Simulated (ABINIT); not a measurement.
**PbO₂: phonon calculation (part 1 of 2)**

- system: PbO₂ (Fm-3m, 3 atoms in the cell)
- method: Kohn-Sham DFT of a periodic cell, LDA, PseudoDojo NC SR LDA v0.4.1 standard, no spin polarisation (ABINIT 10.8.3)

The structure derives from a Materials Project entry.

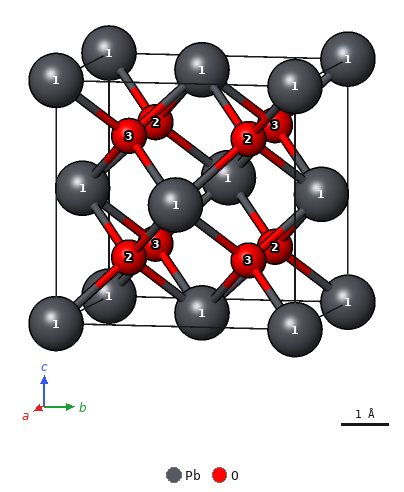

The input geometry (ball-and-stick view of the cell 4 times as large as that of the calculation, set on its symmetry axes, seen slightly off an axis; atoms are numbered from 1 in the order of the input). An atom can appear more than once, as a periodic image. Near neighbours in the periodic cell (some may lie outside the picture): Pb has 8 O at 2.29 Å; O has 4 Pb at 2.29 Å.

**The input**
```
# Datasets
ndtset 2

# Pseudopotentials
pp_dirpath "./"
pseudos "Pb.upf, O.upf"

# Structure
acell 3*1.0
rprim
     0.0000000000     4.9898961172     4.9898961172
     4.9898961172     0.0000000000     4.9898961172
     4.9898961172     4.9898961172     0.0000000000
ntypat 2
znucl 82 8
natom 3
typat 1 2 2
chkprim 0
chksymtnons 0
tolsym 1.0e-6
xred
            0.0            0.0            0.0
            3/4            3/4            3/4
            1/4            1/4            1/4

# Plane-wave basis
ecut 42.0
ecutsm 0.5

# k points
ngkpt 4 4 4
nshiftk 4
shiftk
     0.5000000000     0.5000000000     0.5000000000
     0.5000000000     0.0000000000     0.0000000000
     0.0000000000     0.5000000000     0.0000000000
     0.0000000000     0.0000000000     0.5000000000

# Exchange and correlation
ixc 7

# Bands and occupations
nband 21
occopt 3
tsmear 0.05 eV

# SCF cycle
nstep 80

# Output
prteig 0
prtebands 0
prtwf 0
prtden 0
prtpot 0

# Dataset 1: ground state
kptopt1 1
tolvrs1 1.0e-15
prtwf1 1
tolwfr1 1.0e-14
nbdbuf1 4
nline1 6

# Dataset 2: response at q = 0 to atomic displacements
rfphon2 1
rfatpol2 1 3
rfdir2 1 1 1
getwfk2 1
kptopt2 2
nqpt2 1
qpt2 0.0 0.0 0.0
tolvrs2 1.0e-8
```

**File mrgddb.in**
```
merged_DDB
PbO2
2
runo_DS1_DDB
runo_DS2_DDB
```

**File anaddb.abi**
```
ddb_filepath "merged_DDB"
output_file "anaddb.abo"
outdata_prefix "ana"
asr 1
chneut 0
dipdip 0
dieflag 0
enunit 0
eivec 1
nph1l 1
qph1l 0.0 0.0 0.0 1.0
```

Hardware: 4 threads of Intel Xeon (Granite Rapids), 96 GiB of memory available, shared host.

Launch command:
```bash
mpirun --bind-to none -np 4 abinit run.abi > log 2>&1
mrgddb < mrgddb.in > mrgddb.log 2>&1
anaddb anaddb.abi > anaddb.log 2>&1
```

**Log**
```
.Version 10.8.3 of ABINIT
 DATASET    1 : space group Fm -3 m (#225); Bravais cF (face-center cubic)
================================================================================
 Values of the parameters that define the memory need for DATASET  1.
     intxc =       0    ionmov =       0      iscf =       7    lmnmax =       6
     lnmax =       6     mgfft =      45  mpssoang =       3    mqgrid =    3001
     natom =       3  nloc_mem =       1    nspden =       1   nspinor =       1
    nsppol =       1      nsym =      48    n1xccc =    2501    ntypat =       2
    occopt =       3   xclevel =       1
       mpw =        3242          nfft =       91125          nkpt =          10
================================================================================
================================================================================

 DATASET    2 : space group Fm -3 m (#225); Bravais cF (face-center cubic)
================================================================================
 Values of the parameters that define the memory need for DATASET  2 (RF).
     intxc =       0      iscf =       7    lmnmax =       6     lnmax =       6
     mgfft =      45  mpssoang =       3    mqgrid =    3001     natom =       3
  nloc_mem =       1    nspden =       1   nspinor =       1    nsppol =       1
      nsym =      48    n1xccc =    2501    ntypat =       2    occopt =       3
   xclevel =       1
      nfft =       91125          nkpt =         128
================================================================================
================================================================================

--------------------------------------------------------------------------------
------------- Echo of variables that govern the present computation ------------
--------------------------------------------------------------------------------
 -outvars: echo values of preprocessed input variables --------
            acell      1.0000000000E+00  1.0000000000E+00  1.0000000000E+00 Bohr
              amu      2.07200000E+02  1.59994000E+01
          chkprim           0
      chksymtnons           0
             ecut      4.20000000E+01 Hartree
           ecutsm      5.00000000E-01 Hartree
           getwfk1          0
           getwfk2          1
              ixc           7
           jdtset        1    2
                       outvar_i_n : Printing only first  50 k-points.
           kptopt1          1
           kptopt2          2
         kptrlatt        4   -4    4     -4    4    4     -4   -4    4
          kptrlen      3.99191689E+01
            natom           3
            nband1         21
            nband2         21
           nbdbuf1          4
           nbdbuf2          2
           ndtset           2
            ngfft          45      45      45
             nkpt1         10
             nkpt2        128
            nline1          6
            nline2          4
             nqpt1          0
             nqpt2          1
            nstep          80
             nsym          48
           ntypat           2
                       prtocc : prtvol=0, do not print more k-points.
           occopt           3
        optdriver1          0
        optdriver2          1
           prtden           0
        prtebands           0
           prteig           0
            prtwf1          1
            prtwf2          0
           rfphon1          0
           rfphon2          1
            rprim      0.0000000000E+00  4.9898961172E+00  4.9898961172E+00
                       4.9898961172E+00  0.0000000000E+00  4.9898961172E+00
                       4.9898961172E+00  4.9898961172E+00  0.0000000000E+00
           shiftk      5.00000000E-01  5.00000000E-01  5.00000000E-01
          spgroup         225
           tolsym      1.00000000E-06
           tolvrs1     1.00000000E-15
           tolvrs2     1.00000000E-08
           tolwfr1     1.00000000E-14
           tolwfr2     0.00000000E+00
           tsmear      1.83746611E-03 Hartree
            typat      1  2  2
                       outvars : Printing only first  50 k-points.
           xangst      0.0000000000E+00  0.0000000000E+00  0.0000000000E+00
                       3.9608089623E+00  3.9608089623E+00  3.9608089623E+00
                       1.3202696541E+00  1.3202696541E+00  1.3202696541E+00
            xcart      0.0000000000E+00  0.0000000000E+00  0.0000000000E+00
                       7.4848441758E+00  7.4848441758E+00  7.4848441758E+00
                       2.4949480586E+00  2.4949480586E+00  2.4949480586E+00
             xred      0.0000000000E+00  0.0000000000E+00  0.0000000000E+00
                       7.5000000000E-01  7.5000000000E-01  7.5000000000E-01
                       2.5000000000E-01  2.5000000000E-01  2.5000000000E-01
            znucl       82.00000    8.00000

================================================================================

 chkinp: Checking input parameters for consistency, jdtset=   1.

 chkinp: Checking input parameters for consistency, jdtset=   2.

================================================================================
== DATASET  1 ==================================================================

--- !DatasetInfo
iteration_state: {dtset: 1, }
dimensions: {natom: 3, nkpt: 10, mband: 21, nsppol: 1, nspinor: 1, nspden: 1, mpw: 3242, }
cutoff_energies: {ecut:  42.0, pawecutdg:  -1.0, }
electrons: {nelect:   2.60000000E+01, charge:   0.00000000E+00, occopt:   3.00000000E+00, tsmear:   1.83746611E-03, }
meta: {optdriver: 0, ionmov: 0, optcell: 0, iscf: 7, paral_kgb: 0, }
...

 Exchange-correlation functional for the present dataset will be:
  LDA: Perdew-Wang 92 LSD fit to Ceperley-Alder data - ixc=7
  J.P.Perdew and Y.Wang, PRB 45, 13244 (1992)

 Real(R)+Recip(G) space primitive vectors, cartesian coordinates (Bohr,Bohr^-1):
 R(1)=  0.0000000  4.9898961  4.9898961  G(1)= -0.1002025  0.1002025  0.1002025
 R(2)=  4.9898961  0.0000000  4.9898961  G(2)=  0.1002025 -0.1002025  0.1002025
 R(3)=  4.9898961  4.9898961  0.0000000  G(3)=  0.1002025  0.1002025 -0.1002025
 Unit cell volume ucvol=  2.4848748E+02 bohr^3
 Angles (23,13,12)=  6.00000000E+01  6.00000000E+01  6.00000000E+01 degrees

 getcut: wavevector=  0.0000  0.0000  0.0000  ngfft=  45  45  45
         ecut(hartree)=     42.000   => boxcut(ratio)=   2.13726

--- Pseudopotential description ------------------------------------------------
- pspini: atom type   1  psp file is ./Pb.upf
  82.00000  14.00000  180309                  znucl, zion, pspdat
12 -1012 2 -1 1638                            pspcod,pspxc,lmax,lloc,mmax
     nproj     2     2     2

- pspini: atom type   2  psp file is ./O.upf
   8.00000   6.00000  201201                  znucl, zion, pspdat
12 -1012 2 -1 926                             pspcod,pspxc,lmax,lloc,mmax
     nproj     2     2     1

   1.47400595E+03                                ecore*ucvol(ha*bohr**3)
--------------------------------------------------------------------------------

================================================================================

--- !BeginCycle
iteration_state: {dtset: 1, }
solver: {iscf: 7, nstep: 80, nline: 6, wfoptalg: 0, }
tolerances: {tolwfr: 1.00E-14, tolvrs: 1.00E-15, }
...

     iter   Etot(hartree)      deltaE(h)  residm     vres2
 ETOT  1  -102.97726258020    -1.030E+02 3.487E-02 1.242E+03
 ETOT  2  -102.96596196949     1.130E-02 1.509E-05 1.292E+03
 ETOT  3  -103.19913964663    -2.332E-01 5.379E-03 6.536E+00
 ETOT  4  -103.20058570208    -1.446E-03 1.890E-05 6.152E-02
 ETOT  5  -103.20059759111    -1.189E-05 2.918E-07 1.522E-03
 ETOT  6  -103.20059772697    -1.359E-07 5.660E-09 1.457E-04
 ETOT  7  -103.20059774492    -1.795E-08 9.053E-10 2.251E-06
 ETOT  8  -103.20059774521    -2.849E-10 9.997E-12 3.657E-08
 ETOT  9  -103.20059774522    -1.073E-11 1.276E-13 1.163E-10
 ETOT 10  -103.20059774522    -3.737E-12 9.349E-15 1.522E-11
 ETOT 11  -103.20059774522    -4.320E-12 8.158E-15 4.633E-13
 ETOT 12  -103.20059774522     4.277E-12 8.299E-15 9.014E-15
 ETOT 13  -103.20059774522     7.816E-13 8.326E-15 5.095E-17

 At SCF step   13  max residual=  8.33E-15 < tolwfr=  1.00E-14 AND vres2   =  5.09E-17 < tolvrs=  1.00E-15 =>converged.

 Cartesian components of stress tensor (hartree/bohr^3)
  sigma(1 1)= -4.65361760E-06  sigma(3 2)=  0.00000000E+00
  sigma(2 2)= -4.65361760E-06  sigma(3 1)=  0.00000000E+00
  sigma(3 3)= -4.65361760E-06  sigma(2 1)=  0.00000000E+00

--- !ResultsGS
iteration_state: {dtset: 1, }
comment   : Summary of ground state results
lattice_vectors:
- [  0.0000000,   4.9898961,   4.9898961, ]
- [  4.9898961,   0.0000000,   4.9898961, ]
- [  4.9898961,   4.9898961,   0.0000000, ]
lattice_lengths: [   7.05678,    7.05678,    7.05678, ]
lattice_angles: [ 60.000,  60.000,  60.000, ] # degrees, (23, 13, 12)
lattice_volume:   2.4848748E+02
convergence: {deltae:  7.816E-13, res2:  5.095E-17, residm:  8.326E-15, diffor: null, }
etotal    :  -1.03200598E+02
entropy   :   0.00000000E+00
fermie    :   1.70484366E-01
cartesian_stress_tensor: # hartree/bohr^3
- [ -4.65361760E-06,   0.00000000E+00,   0.00000000E+00, ]
- [  0.00000000E+00,  -4.65361760E-06,   0.00000000E+00, ]
- [  0.00000000E+00,   0.00000000E+00,  -4.65361760E-06, ]
pressure_GPa:   1.3691E-01
xred      :
- [  0.0000E+00,   0.0000E+00,   0.0000E+00, Pb]
- [  7.5000E-01,   7.5000E-01,   7.5000E-01,  O]
- [  2.5000E-01,   2.5000E-01,   2.5000E-01,  O]
cartesian_forces: # hartree/bohr
- [ -1.75657388E-31,   8.78286939E-32,   1.05394433E-31, ]
- [  2.45920343E-31,  -7.02629551E-32,  -3.16183298E-31, ]
- [ -7.02629551E-32,  -1.75657388E-32,   2.10788865E-31, ]
force_length_stats: {min:   2.22884238E-31, max:   4.06676254E-31, mean:   2.84148244E-31, }
...

 Integrated electronic density in atomic spheres:
 ------------------------------------------------
 Atom  Sphere_radius  Integrated_density
    1        2.00000          9.93629647
    2        2.00000          6.10930340
    3        2.00000          6.10930340
================================================================================

 ----iterations are completed or convergence reached----

 Mean square residual over all n,k,spin=   29.516E-16; max=  83.258E-16
 reduced coordinates (array xred) for    3 atoms
       0.000000000000      0.000000000000      0.000000000000
       0.750000000000      0.750000000000      0.750000000000
       0.250000000000      0.250000000000      0.250000000000
 rms dE/dt=  1.1156E-30; max dE/dt=  2.8925E-30; dE/dt below (all hartree)
    1       0.000000000000      0.000000000000      0.000000000000
    2       0.000000000000      0.000000000000     -0.000000000000
    3       0.000000000000     -0.000000000000      0.000000000000
```
